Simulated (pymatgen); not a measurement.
# Li₂MoF₆: powder lines of still and of vibrating atoms

Li₂MoF₆ (space group P4₂2₁2, No. 94), a = 4.686 Å and c = 9.191 Å. The lines were computed for Mo Kα radiation (0.7107 Å) by kinematic theory, once with the atoms at rest and then with B factors that average 0.76 Å², 1.52 Å² and 3.04 Å². Each pattern is scaled to its strongest line; the right panel compares each line with its height for atoms at rest, relative to the line at the lowest angle.

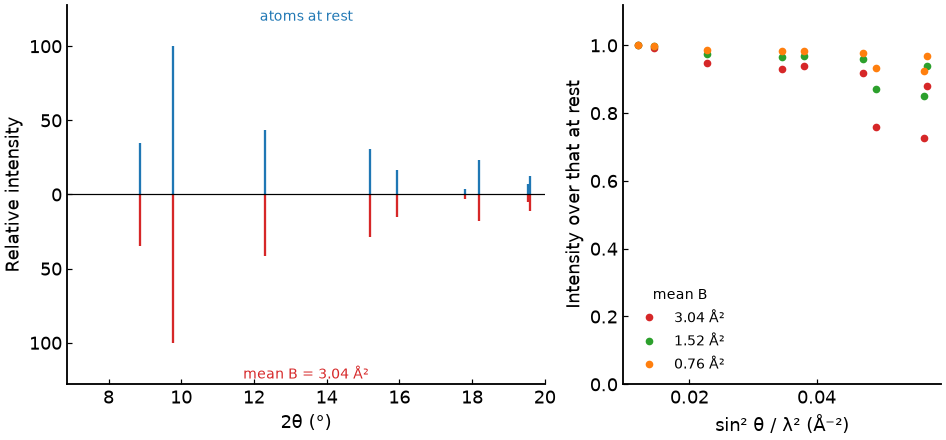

Thermal motion leaves every line where it is and weakens it by exp(−2B sin² θ/λ²), the more the higher the angle. (202) at 19.60°, the line at the highest angle that all runs share, keeps 88 % of its intensity when B averages 3.04 Å², measured against (002) at 8.87°. The formula with that mean B gives 76 %. The difference comes from the atoms' unlike B factors, which weigh differently in each line.

Run times and hardware (pymatgen, X-ray powder pattern, Li2MoF6): 4 runs, 2.7 to 2.9 s each, on 1 thread of Arm Neoverse N1, shared host.
